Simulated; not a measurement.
# Mo3W2: from a guess to a relaxed structure, part 2 of 4

Where does this trial cell of Mo3W2 go when cell and atoms are let free?

DFT PBE, scalar-relativistic, plane waves, PAW. The steps go on from the part before.

## 3. A loose first relaxation

Input file input.yaml:

```yaml
crystal:
  lattice:
    - [1.46332382, 0.8448504, 11.947989]
    - [-1.46332382, 0.8448504, 11.947989]
    - [0.0, -1.68970081, 11.947989]
  atoms:
    - { symbol: Mo, position: [0.4, 0.4, 0.4] }
    - { symbol: Mo, position: [0.0, 0.0, 0.0] }
    - { symbol: Mo, position: [0.6, 0.6, 0.6] }
    - { symbol: W, position: [0.2, 0.2, 0.2] }
    - { symbol: W, position: [0.8, 0.8, 0.8] }
basis:
  ecutwfc: 420
kpoints:
  mp_grid: { grid: [6, 6, 6] }
hamiltonian:
  xc: pbe
scf:
  occupations: { method: gaussian, width: 0.1 }
  lower_state_search: "off"
output:
  forces: true
  stress: true
  eigenvalues: true
relax:
  adjacent_minimum: "off"
  f_tol: 0.04
  max_steps: 70
  cell: { stress_tol: 0.4 }
```

Launch:

```sh
$ dft run input.yaml --threads 1 --pin off --max-ram 2560MiB --backend cpu --events-out ev --progress --plain --runs-dir out
```

What it wrote:

```text
Warning: RAYON_NUM_THREADS=1 ignored (pool sized by the plan → 1); use --threads N
basis.fft_grid_basis auto: the FFT boxes are laid along the combinations [[1, 0, -1], [0, 1, -1], [0, 0, 1]] of the cell's own vectors, 2.927, 2.927 and 12.067 Å long. The dense box has 20×20×81 points. Along the cell's own vectors, as sized, it would have 81×81×81, 16.40 times as many. Of the 12 symmetry operations that the crystal satisfies within crystal.symmetry.tolerance (time reversal apart; of a slab, those that keep its plane) the dense box along the cell's own vectors carries 12, and the one as laid loses 8 of those. basis.fft_grid_basis: typed keeps the cell's own vectors: state it where this run's energies or levels are differenced outside the engine with another run's, or held beside a run that keeps those vectors.
Engine: dft, x86_64-unknown-linux-gnu
Pseudopotentials: kind: paw
Pseudopotential: Mo, paw, valence charge 14, recommended cutoff 420 eV (normal), Mo.paw
Pseudopotential: W, paw, valence charge 14, recommended cutoff 420 eV (normal), W.paw
Functional definition: PBE
  parameter kappa = 0.804
  parameter beta = 0.06672455060314922
  exchange = pbe_x(kappa = kappa, mu = beta*pi^2/3)
  correlation = pbe_c(beta = beta)
Crystal: 5 atoms, lattice volume = 88.627 Å³
Basis set: ecut = 420 eV, 1719 PW (Γ), FFT grids on a1−a3, a2−a3, a3, exchange–correlation on 40×40×162 points (8 copies of the dense FFT grid, shifted against one another)
Bands: 42, of which v1, the nominal top of the filled ones, is band 35 counted from 1 (34 counted from 0)
Symmetry: 12 space group operations
Space group: R-3m (ITA 166), of the structure as read, at distance tolerance 4.5e-5 Å
k-points: 32 of 216
Non-local potential: Mo, projectors of the file, l = 0: 3, l = 1: 2, l = 2: 2, l = 3: 1
Non-local potential: W, projectors of the file, l = 0: 3, l = 1: 2, l = 2: 2, l = 3: 1
PAW form: soft (Blöchl's): semilocal exchange-correlation on the pseudo side does not see the compensation charge
PAW one-centre angular grid: Mo, 590 points (default); XC on 64 Gauss nodes
PAW one-centre angular grid: W, 590 points (default); XC on 64 Gauss nodes
Initial density: superposition of atomic densities (neutral atoms: chi_scale 0, normalization atom), corrected by the library's trained network
Initial wavefunctions: pseudopotential atomic-orbital guess
Functional: x = pbe(κ = 0.804, μ = 0.2195149727645171), c = pbe(β = 0.06672455060314922)
SCF iter   1: F=—  HF=-35635.049873 eV  |F-HF|=—  |Δ(HF+E_count)|=         —  Δρ=1.82e-2  dr2=5.00e0  ethr=1.77e-3  ⟨swp⟩=4.1  Hψ=5023  notcnv=0
preconditioner: auto → Kerker (q_TF=auto, 2.623 Å⁻¹)  [metal: Δε(μ)=0.017 eV  Ē_g=3.664 eV  σ=0.100 eV  W_gap=0.09  n_scr=26 (ndim 8)  ℏωp=21.6 eV  f_vac=0.000  D(μ)=6.93/eV (n_scr^D=80)]
SCF iter   2: F=—  HF=-35634.975786 eV  |F-HF|=—  |Δ(HF+E_count)|=   7.41e-2  Δρ=8.16e-3  dr2=1.13e0  ethr=1.77e-3  ⟨swp⟩=1.0  Hψ=1600  notcnv=0  defer=1
SCF iter   3: F=—  HF=-35634.955195 eV  |F-HF|=—  |Δ(HF+E_count)|=   2.06e-2  Δρ=8.72e-4  dr2=2.20e-3  ethr=1.61e-3  ⟨swp⟩=1.0  Hψ=1310  notcnv=0  defer=1
SCF iter   4: F=—  HF=-35634.954959 eV  |F-HF|=—  |Δ(HF+E_count)|=   2.36e-4  Δρ=2.11e-4  dr2=2.90e-4  ethr=3.15e-6  ⟨swp⟩=2.3  Hψ=1612  notcnv=0  defer=2
SCF iter   5: F=—  HF=-35634.954946 eV  |F-HF|=—  |Δ(HF+E_count)|=   1.25e-5  Δρ=6.43e-5  dr2=7.84e-6  ethr=4.14e-7  ⟨swp⟩=1.0  Hψ=1311  notcnv=0  defer=2
SCF iter   6: F=—  HF=-35634.954980 eV  |F-HF|=—  |Δ(HF+E_count)|=   3.40e-5  Δρ=1.63e-5  dr2=5.93e-7  ethr=1.12e-8  ⟨swp⟩=2.1  Hψ=1695  notcnv=0  defer=8
SCF iter   7: F=-35634.954980 eV  HF=-35634.954980 eV  |F-HF|=1.49e-8  |Δ(HF+E_count)|=   4.02e-8  Δρ=3.25e-6  dr2=2.03e-8  ethr=1.43e-10  ⟨swp⟩=7.5  Hψ=4828  notcnv=0
SCF 1 converged in 7 iterations: F = -35634.954980 eV  dr2 = 2.03e-8
relax step   1: F+E_penalty+E_count = -35634.95498019 eV  Δ(F+E_penalty+E_count) = +0.000e0 eV  max|allowed force component| = 1.332e-1 eV/Å  Δτ_max = 0.0000 Å  P = -19.133 GPa  Ω = 88.627 Å³  (7 SCF iters, dr2 threshold 1.00e-7 eV, accepted)
Crystal: 5 atoms, lattice volume = 76.440 Å³
Basis set: ecut = 420 eV, 1513 PW (Γ), FFT grids on a1−a3, a2−a3, a3, exchange–correlation on 40×40×162 points (8 copies of the dense FFT grid, shifted against one another)
Initial density: handed on by an earlier stage of this run
Initial wavefunctions: those handed on with the density
SCF iter   1: F=—  HF=-35635.373464 eV  |F-HF|=—  |Δ(HF+E_count)|=         —  Δρ=2.23e-2  dr2=6.93e0  ethr=3.10e-3  ⟨swp⟩=11.1  Hψ=6197  notcnv=0
preconditioner: auto → Kerker (q_TF=auto, 2.689 Å⁻¹)  [metal: Δε(μ)=0.009 eV  Ē_g=4.341 eV  σ=0.100 eV  W_gap=0.05  n_scr=20 (ndim 8)  ℏωp=23.3 eV  f_vac=0.000  D(μ)=5.52/eV (n_scr^D=66)]
SCF iter   2: F=—  HF=-35635.258256 eV  |F-HF|=—  |Δ(HF+E_count)|=   1.15e-1  Δρ=1.12e-2  dr2=1.98e0  ethr=3.10e-3  ⟨swp⟩=1.0  Hψ=1600  notcnv=0
SCF iter   3: F=—  HF=-35635.215653 eV  |F-HF|=—  |Δ(HF+E_count)|=   4.26e-2  Δρ=2.47e-3  dr2=1.40e-2  ethr=2.82e-3  ⟨swp⟩=1.1  Hψ=1307  notcnv=0
SCF iter   4: F=—  HF=-35635.214768 eV  |F-HF|=—  |Δ(HF+E_count)|=   8.85e-4  Δρ=7.69e-4  dr2=7.86e-3  ethr=2.00e-5  ⟨swp⟩=1.8  Hψ=1612  notcnv=0  defer=9
SCF iter   5: F=—  HF=-35635.214584 eV  |F-HF|=—  |Δ(HF+E_count)|=   1.84e-4  Δρ=2.71e-4  dr2=1.19e-3  ethr=1.12e-5  ⟨swp⟩=1.0  Hψ=1304  notcnv=0  defer=9
SCF iter   6: F=—  HF=-35635.214550 eV  |F-HF|=—  |Δ(HF+E_count)|=   3.39e-5  Δρ=5.83e-5  dr2=4.58e-5  ethr=1.70e-6  ⟨swp⟩=1.0  Hψ=1304  notcnv=0  defer=9
SCF iter   7: F=—  HF=-35635.214555 eV  |F-HF|=—  |Δ(HF+E_count)|=   5.31e-6  Δρ=7.87e-6  dr2=1.61e-7  ethr=7.14e-10  ⟨swp⟩=10.2  Hψ=6016  notcnv=0
SCF iter   8: F=-35635.214555 eV  HF=-35635.214555 eV  |F-HF|=2.79e-9  |Δ(HF+E_count)|=   2.02e-8  Δρ=1.11e-6  dr2=3.24e-9  ethr=2.30e-10  ⟨swp⟩=2.0  Hψ=3878  notcnv=0
SCF 2 converged in 8 iterations: F = -35635.214555 eV  dr2 = 3.24e-9
relax step   2: F+E_penalty+E_count = -35635.21455533 eV  Δ(F+E_penalty+E_count) = -2.596e-1 eV  max|allowed force component| = 3.041e-1 eV/Å  Δτ_max = 0.0148 Å  P = +17.376 GPa  Ω = 76.440 Å³  energy of the carried Pulay correction = +3.581e-3 eV  (8 SCF iters, dr2 threshold 5.00e-7 eV, accepted)
Crystal: 5 atoms, lattice volume = 81.722 Å³
Basis set: ecut = 420 eV, 1617 PW (Γ), FFT grids on a1−a3, a2−a3, a3, exchange–correlation on 40×40×162 points (8 copies of the dense FFT grid, shifted against one another)
iter 1 solved again at ethr=1.17e-3 eV; its pass at ethr=3.10e-3 eV (dr2=8.21e-1 eV) is discarded
SCF iter   1: F=—  HF=-35635.470621 eV  |F-HF|=—  |Δ(HF+E_count)|=         —  Δρ=7.53e-3  dr2=8.23e-1  ethr=1.17e-3  ⟨swp⟩=1.0  Hψ=7543  notcnv=0
preconditioner: auto → Kerker (q_TF=auto, 2.659 Å⁻¹)  [metal: Δε(μ)=0.019 eV  Ē_g=4.057 eV  σ=0.100 eV  W_gap=0.11  n_scr=26 (ndim 8)  ℏωp=22.5 eV  f_vac=0.000  D(μ)=6.98/eV (n_scr^D=80)]
SCF iter   2: F=—  HF=-35635.458781 eV  |F-HF|=—  |Δ(HF+E_count)|=   1.18e-2  Δρ=3.80e-3  dr2=2.22e-1  ethr=1.17e-3  ⟨swp⟩=1.0  Hψ=1344  notcnv=0
SCF iter   3: F=—  HF=-35635.454056 eV  |F-HF|=—  |Δ(HF+E_count)|=   4.72e-3  Δρ=6.00e-4  dr2=5.23e-4  ethr=3.18e-4  ⟨swp⟩=1.0  Hψ=1344  notcnv=0
SCF iter   4: F=—  HF=-35635.454006 eV  |F-HF|=—  |Δ(HF+E_count)|=   5.04e-5  Δρ=1.20e-4  dr2=1.25e-5  ethr=7.46e-7  ⟨swp⟩=2.1  Hψ=1769  notcnv=0
SCF iter   5: F=—  HF=-35635.454024 eV  |F-HF|=—  |Δ(HF+E_count)|=   1.82e-5  Δρ=2.99e-5  dr2=6.29e-7  ethr=1.78e-8  ⟨swp⟩=2.0  Hψ=1847  notcnv=0
SCF iter   6: F=-35635.454024 eV  HF=-35635.454024 eV  |F-HF|=8.16e-9  |Δ(HF+E_count)|=   1.14e-7  Δρ=6.87e-6  dr2=3.16e-8  ethr=7.14e-10  ⟨swp⟩=8.4  Hψ=5268  notcnv=0
SCF 3 converged in 6 iterations: F = -35635.454024 eV  dr2 = 3.16e-8
relax step   3: F+E_penalty+E_count = -35635.45402415 eV  Δ(F+E_penalty+E_count) = -2.395e-1 eV  max|allowed force component| = 1.477e-1 eV/Å  Δτ_max = 0.0127 Å  P = -2.086 GPa  Ω = 81.722 Å³  energy of the carried Pulay correction = +1.966e-3 eV  (6 SCF iters, dr2 threshold 5.00e-7 eV, accepted)
[... from here on, the SCF cycles and remarks between the steps are left out ...]
relax step   4: F+E_penalty+E_count = -35635.46152085 eV  Δ(F+E_penalty+E_count) = -7.497e-3 eV  max|allowed force component| = 9.753e-2 eV/Å  Δτ_max = 0.0106 Å  P = -0.236 GPa  Ω = 81.122 Å³  energy of the carried Pulay correction = +2.144e-3 eV  (6 SCF iters, dr2 threshold 5.00e-7 eV, accepted)
relax step   5: F+E_penalty+E_count = -35635.46335845 eV  Δ(F+E_penalty+E_count) = -1.838e-3 eV  max|allowed force component| = 3.130e-2 eV/Å  Δτ_max = 0.0114 Å  P = +0.255 GPa  Ω = 80.961 Å³  energy of the carried Pulay correction = +2.192e-3 eV  (6 SCF iters, dr2 threshold 5.00e-7 eV, accepted)
relax step   6: F+E_penalty+E_count = -35635.46434342 eV  Δ(F+E_penalty+E_count) = -9.850e-4 eV  max|allowed force component| = 1.714e-2 eV/Å  Δτ_max = 0.0077 Å  P = +0.190 GPa  Ω = 80.978 Å³  energy of the carried Pulay correction = +2.187e-3 eV  (6 SCF iters, dr2 threshold 5.00e-7 eV, accepted)
relax step   7: F+E_penalty+E_count = -35635.44034289 eV  Δ(F+E_penalty+E_count) = +2.400e-2 eV  max|allowed force component| = 9.444e-1 eV/Å  Δτ_max = 0.0990 Å  P = -0.233 GPa  Ω = 81.190 Å³  energy of the carried Pulay correction = +2.123e-3 eV  (6 SCF iters, dr2 threshold 5.00e-7 eV, rejected (line search))
relax step   8: F+E_penalty+E_count = -35635.47234891 eV  Δ(F+E_penalty+E_count) = -8.005e-3 eV  max|allowed force component| = 1.914e-1 eV/Å  Δτ_max = 0.0205 Å  P = -0.130 GPa  Ω = 81.082 Å³  energy of the carried Pulay correction = +2.156e-3 eV  (7 SCF iters, accepted)
relax step   9: F+E_penalty+E_count = -35635.52488311 eV  Δ(F+E_penalty+E_count) = -5.253e-2 eV  max|allowed force component| = 8.021e-1 eV/Å  Δτ_max = 0.0425 Å  P = -0.872 GPa  Ω = 81.316 Å³  energy of the carried Pulay correction = +2.086e-3 eV  (6 SCF iters, dr2 threshold 5.00e-7 eV, accepted)
relax step  10: F+E_penalty+E_count = -35635.68350752 eV  Δ(F+E_penalty+E_count) = -1.586e-1 eV  max|allowed force component| = 1.104e0 eV/Å  Δτ_max = 0.0114 Å  P = +0.261 GPa  Ω = 81.234 Å³  energy of the carried Pulay correction = +2.110e-3 eV  (6 SCF iters, dr2 threshold 5.00e-7 eV, accepted)
relax step  11: F+E_penalty+E_count = -35635.69871205 eV  Δ(F+E_penalty+E_count) = -1.520e-2 eV  max|allowed force component| = 3.732e-1 eV/Å  Δτ_max = 0.0942 Å  P = +2.970 GPa  Ω = 81.052 Å³  energy of the carried Pulay correction = +2.165e-3 eV  (6 SCF iters, dr2 threshold 5.00e-7 eV, accepted)
relax step  12: F+E_penalty+E_count = -35635.78847192 eV  Δ(F+E_penalty+E_count) = -8.976e-2 eV  max|allowed force component| = 5.585e-1 eV/Å  Δτ_max = 0.0777 Å  P = +0.102 GPa  Ω = 81.489 Å³  energy of the carried Pulay correction = +2.035e-3 eV  (6 SCF iters, dr2 threshold 5.00e-7 eV, accepted)
relax step  13: F+E_penalty+E_count = -35635.82758931 eV  Δ(F+E_penalty+E_count) = -3.912e-2 eV  max|allowed force component| = 8.687e-2 eV/Å  Δτ_max = 0.0579 Å  P = -1.882 GPa  Ω = 82.190 Å³  energy of the carried Pulay correction = +1.827e-3 eV  (6 SCF iters, dr2 threshold 5.00e-7 eV, accepted)
relax step  14: F+E_penalty+E_count = -35635.83334982 eV  Δ(F+E_penalty+E_count) = -5.761e-3 eV  max|allowed force component| = 5.611e-2 eV/Å  Δτ_max = 0.0081 Å  P = +1.032 GPa  Ω = 81.170 Å³  energy of the carried Pulay correction = +2.129e-3 eV  (6 SCF iters, dr2 threshold 5.00e-7 eV, accepted)
relax step  15: F+E_penalty+E_count = -35635.83463869 eV  Δ(F+E_penalty+E_count) = -1.289e-3 eV  max|allowed force component| = 1.513e-2 eV/Å  Δτ_max = 0.0052 Å  P = -0.138 GPa  Ω = 81.540 Å³  energy of the carried Pulay correction = +2.019e-3 eV  (6 SCF iters, dr2 threshold 5.00e-7 eV, accepted)
Basis set: ecut = 420 eV, 1559 PW (Γ), FFT grids on a1−a3, a2−a3, a3, exchange–correlation on 48×48×144 points (8 copies of the dense FFT grid, shifted against one another)
Initial wavefunctions: pseudopotential atomic-orbital guess (no wavefunctions were taken with the density)
iter 1 solved again at ethr=1.95e-8 eV; its pass at ethr=3.10e-3 eV (dr2=1.37e-5 eV) is discarded
SCF iter   1: F=—  HF=-35635.833286 eV  |F-HF|=—  |Δ(HF+E_count)|=         —  Δρ=2.54e-4  dr2=5.55e-6  ethr=1.95e-8  ⟨swp⟩=3.3  Hψ=9002  notcnv=0
preconditioner: auto → Kerker (q_TF=auto, 2.660 Å⁻¹)  [metal: Δε(μ)=0.025 eV  Ē_g=4.233 eV  σ=0.100 eV  W_gap=0.14  n_scr=32 (ndim 8)  ℏωp=22.5 eV  f_vac=0.000  D(μ)=3.77/eV (n_scr^D=38)]
SCF iter   2: F=—  HF=-35635.833315 eV  |F-HF|=—  |Δ(HF+E_count)|=   2.93e-5  Δρ=1.33e-4  dr2=1.47e-6  ethr=7.92e-9  ⟨swp⟩=1.0  Hψ=1344  notcnv=0
SCF iter   3: F=—  HF=-35635.833320 eV  |F-HF|=—  |Δ(HF+E_count)|=   5.42e-6  Δρ=6.33e-6  dr2=8.91e-9  ethr=2.10e-9  ⟨swp⟩=2.8  Hψ=2480  notcnv=0
iter 4 did not close the SCF: its close was put off for the readings that it lacked (scf_convergence_deferred on its scf_iter line)
SCF iter   4: F=-35635.833320 eV  HF=-35635.833320 eV  |F-HF|=1.46e-11  |Δ(HF+E_count)|=   4.77e-9  Δρ=6.77e-7  dr2=1.96e-10  ethr=1.27e-11  ⟨swp⟩=2.1  Hψ=1980  notcnv=0
iter 5 did not close the SCF: its close was put off for the readings that it lacked (scf_convergence_deferred on its scf_iter line)
SCF iter   5: F=-35635.833320 eV  HF=-35635.833320 eV  |F-HF|=0.00e0  |Δ(HF+E_count)|=  5.09e-11  Δρ=9.34e-8  dr2=5.86e-12  ethr=1.00e-12  ⟨swp⟩=1.0  Hψ=1344  notcnv=0
SCF iter   6: F=-35635.833320 eV  HF=-35635.833320 eV  |F-HF|=7.28e-12  |Δ(HF+E_count)|=    0.00e0  Δρ=2.11e-8  dr2=8.31e-13  ethr=1.00e-12  ⟨swp⟩=1.3  Hψ=2829  notcnv=0
SCF 16 converged in 6 iterations: F = -35635.833320 eV  dr2 = 8.31e-13
relax step  16: F+E_penalty+E_count = -35635.83332032 eV  Δ(F+E_penalty+E_count) = +1.318e-3 eV  max|allowed force component| = 1.513e-2 eV/Å  Δτ_max = 0.0000 Å  P = -0.141 GPa  Ω = 81.540 Å³  stress off target by 3.54e-1 GPa  SCF on the basis re-selected at this cell (its energy is not comparable with the rows above)  (6 SCF iters)
basis re-selected at this cell: Δ(F+E_penalty+E_count) = +1.318e-3 eV, ΔP = -0.002 GPa vs the last step (what re-selecting the basis moved, of the pressure what is left beyond the Pulay correction that the steps carried, after the strain that the cell walked since its last selection, with what the two solves' SCF thresholds leave and, on support functions, any second-order correction that the steps lacked; it is no measure of the basis error at this ecutwfc). The dense FFT grid was sized anew with the basis: this SCF ran on 24×24×72 points, the steps before it on 20×20×81, so part of this shift can come from that change (see relax.cell in the input reference). This SCF's stress stands 3.54e-1 GPa from its target on what of the cell is left free (relax.cell.stress_tol is 4.00e-1 GPa) and its largest allowed force component is 1.51e-2 eV/Å (relax.f_tol is 4.00e-2 eV/Å): within both
SCF converged after 6 iterations
Free energy (F): -35635.833320 eV
Harris-Foulkes:  -35635.833320 eV  (|F-HF|=7.28e-12)
Internal energy: -35635.814458 eV  (E = F + TS)
E sigma→0 (E₀):  -35635.823889 eV
Entropy (-TS):   -0.018863 eV (-3.773 meV/atom)
Fermi energy:    20.673309 eV
--- Per-component energies (eV) ---
  E_band       = -382.247988
  E_kinetic    = 2220.901642
  E_local      = -3732.833505  (includes V_loc(G=0)·N_el)
  E_nonlocal   = 431.468555
  E_hartree    = 1271.498579
  E_xc         = -1082.835655
  E_vxc        = -1162.656625  (∫ρ·V_xc dr)
  E_paw        = -26729.052908  (= ΣΔE_a)
  E_vpaw       = -682.125215  (= ΣTr[D̂ρ^β])
  E_aug_tail   = 0.000007  (compensation charges beyond the density's cutoff)
  E_ewald      = -8014.961173
  E_smearing   = -0.018863  (= −TS)
  E_closure    = 0.000000  (closes the sum)
  Σ components = -35635.833320   (vs F -35635.833320, Δ=0.00e0)
--- Forces (eV/Å), atoms counted from 1 ---
  atom   1  Mo    -0.00000000     0.00000000    -0.00131619
  atom   2  Mo    -0.00000000     0.00000000    -0.00000000
  atom   3  Mo     0.00000000    -0.00000000     0.00131619
  atom   4  W      0.00000000     0.00000000    -0.01512503
  atom   5  W     -0.00000000    -0.00000000     0.01512503
  max |Σ_I F_I| component: 2.31e-18 eV/Å
--- Stress (GPa, compression-positive) ---
       -0.034073       0.000000       0.000000
        0.000000      -0.034073       0.000000
        0.000000       0.000000      -0.353814
  P = ⅓ Tr σ = -0.1407 GPa (-1.407 kbar)
--- Band table (eV; the first three rows and the last of 32) ---
  k-point 0: bands = ["-53.1760", "-53.0878", "-40.3356", "-40.1821", "-40.0700", "-17.8244", "-17.1883", "-17.1883", "-17.1113", "-17.0390", "-17.0390", "-14.8781", "-14.2777", "-14.1011", "-14.1011", "-13.9543", "-13.9543", "-13.8479", "-13.8479", "-13.7165", "12.3529", "14.4503", "14.7762", "15.6389", "15.8276", "18.6700", "18.6700", "19.1030", "19.1030", "19.2171", "19.2171", "19.8880", "19.8880", "19.9069", "19.9255", "19.9442", "19.9442", "21.4964", "21.6944", "21.6944", "21.7819", "21.7819"]
  k-point 1: bands = ["-53.1613", "-53.0835", "-40.3015", "-40.1628", "-40.0661", "-17.7813", "-17.3946", "-17.2358", "-17.1738", "-17.0608", "-17.0606", "-14.8318", "-14.4217", "-14.1586", "-14.1530", "-14.1125", "-13.9893", "-13.9324", "-13.8617", "-13.7236", "13.2366", "15.1384", "15.4727", "16.2130", "16.5213", "18.0474", "18.2813", "18.4103", "18.5933", "18.6404", "18.9804", "19.6686", "19.6872", "20.0048", "20.2842", "20.4052", "20.5051", "20.7820", "21.0178", "21.1876", "21.5209", "21.8722"]
  k-point 2: bands = ["-53.1288", "-53.0779", "-40.2242", "-40.1239", "-40.0667", "-17.7566", "-17.6913", "-17.3412", "-17.3251", "-17.1085", "-17.0990", "-14.7840", "-14.7156", "-14.3910", "-14.2722", "-14.2639", "-14.0596", "-13.9792", "-13.8966", "-13.8079", "14.9628", "15.6892", "16.0699", "16.1618", "16.7506", "17.2498", "17.6659", "18.2542", "18.3445", "18.8285", "19.0293", "19.3764", "19.6062", "20.4159", "20.5915", "20.6070", "21.1418", "21.2307", "21.9392", "22.4426", "22.7102", "22.9040"]
  k-point 31: bands = ["-53.1760", "-53.0878", "-40.3356", "-40.1821", "-40.0700", "-17.8251", "-17.1883", "-17.1883", "-17.1094", "-17.0390", "-17.0390", "-14.8881", "-14.2616", "-14.1012", "-14.1012", "-13.9541", "-13.9541", "-13.8481", "-13.8481", "-13.7236", "12.4696", "13.8420", "15.1571", "15.8222", "15.8790", "18.9164", "18.9164", "18.9683", "18.9683", "19.1400", "19.1400", "19.7533", "19.7533", "19.7930", "19.7930", "20.1041", "20.1382", "20.8491", "20.9519", "22.2641", "22.2641", "22.4358"]
--- Relaxed structure (15 steps of the walk, 14 accepted, 1 SCFs on fresh bases) ---
  F+E_penalty+E_count = -35635.83332032 eV   max|allowed force component| = 1.513e-2 eV/Å   (the final SCF, on the basis selected at the relaxed cell)
  cell:  # Å, volume = 81.5403 Å³
    - [1.49619277344721, 0.8638272990425525, 10.514933663376688]
    - [-1.49619277344721, 0.8638272990425525, 10.514933663376688]
    - [-1.5633576148964927e-32, -1.7276546024853985, 10.514933663015192]
  atoms:
    - { symbol: Mo, position: [0.3994286922025676, 0.3994286922025676, 0.3994286922025675] }
    - { symbol: Mo, position: [1.2704088069359069e-19, 1.270408806935745e-19, 1.270408797902856e-19] }
    - { symbol: Mo, position: [0.6005713077974326, 0.6005713077974326, 0.6005713077974326] }
    - { symbol: W, position: [0.2003958537488879, 0.2003958537488879, 0.20039585374888788] }
    - { symbol: W, position: [0.7996041462511122, 0.7996041462511122, 0.7996041462511121] }
```

It took 53 s on 1 thread of Intel Xeon 6975P-C (Granite Rapids), shared host; peak memory 0.45 GiB.

The steps of the relaxation:

| step | energy from step 1 (eV/cell) | largest force component (eV/Å) | pressure (GPa) | volume (Å³) |
| --- | --- | --- | --- | --- |
| 1 | 0.0000 | 0.1332 | -19.13 | 88.63 |
| 2 | -0.2596 | 0.3041 | 17.38 | 76.44 |
| 3 | -0.4990 | 0.1477 | -2.09 | 81.72 |
| 4 | -0.5065 | 0.0975 | -0.24 | 81.12 |
| 5 | -0.5084 | 0.0313 | 0.25 | 80.96 |
| 6 | -0.5094 | 0.0171 | 0.19 | 80.98 |
| 7 | -0.4854 | 0.9444 | -0.23 | 81.19 |
| 8 | -0.5174 | 0.1914 | -0.13 | 81.08 |
| 9 | -0.5699 | 0.8021 | -0.87 | 81.32 |
| 10 | -0.7285 | 1.1040 | 0.26 | 81.23 |
| 11 | -0.7437 | 0.3732 | 2.97 | 81.05 |
| 12 | -0.8335 | 0.5585 | 0.10 | 81.49 |
| 13 | -0.8726 | 0.0869 | -1.88 | 82.19 |
| 14 | -0.8784 | 0.0561 | 1.03 | 81.17 |
| 15 | -0.8797 | 0.0151 | -0.14 | 81.54 |
| 16 | -0.8783 | 0.0151 | -0.14 | 81.54 |

Step 1 is the start. Step 16 repeats the geometry before it on a plane-wave basis chosen anew for that cell, so its energy need not be comparable with the rows above. Step 7 was tried and not accepted.

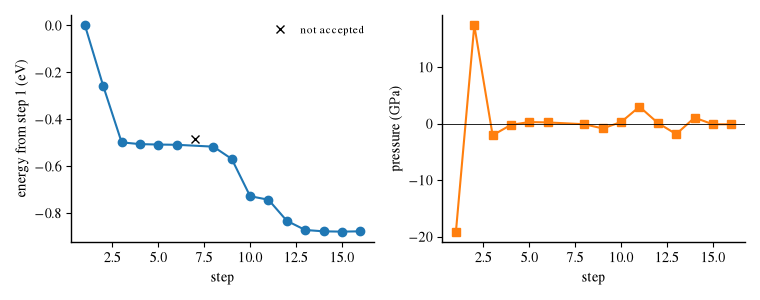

Energy and pressure along the relaxation.

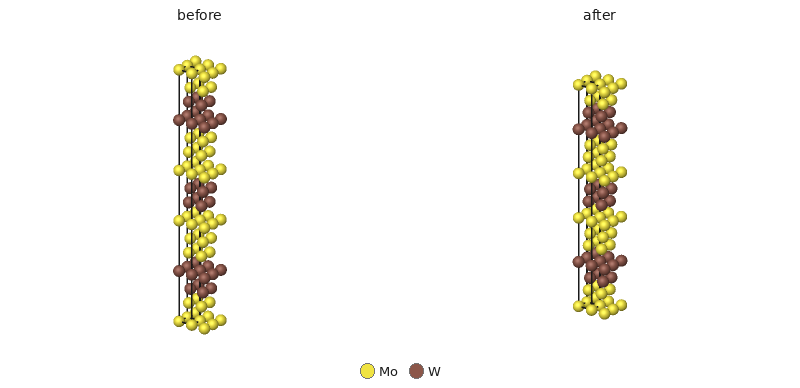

Before and after, at one scale.

Lengths and angles in the start's conventional setting:

|  | before | after | change |
| --- | --- | --- | --- |
| a (Å) | 2.927 | 2.992 | +2.2 % |
| b (Å) | 2.927 | 2.992 | +2.2 % |
| c (Å) | 35.844 | 31.545 | -12.0 % |
| volume (Å³/atom) | 17.73 | 16.31 | -8.0 % |
| shortest distance (Å) | 2.927 | 2.708 | -7.5 % |
| space group (0.01 Å) | R-3m | R-3m | same |

Forces and stress were held to the start's 12 operations: a distortion of lower symmetry was not tested.

(Continued in part 3 of 4.)
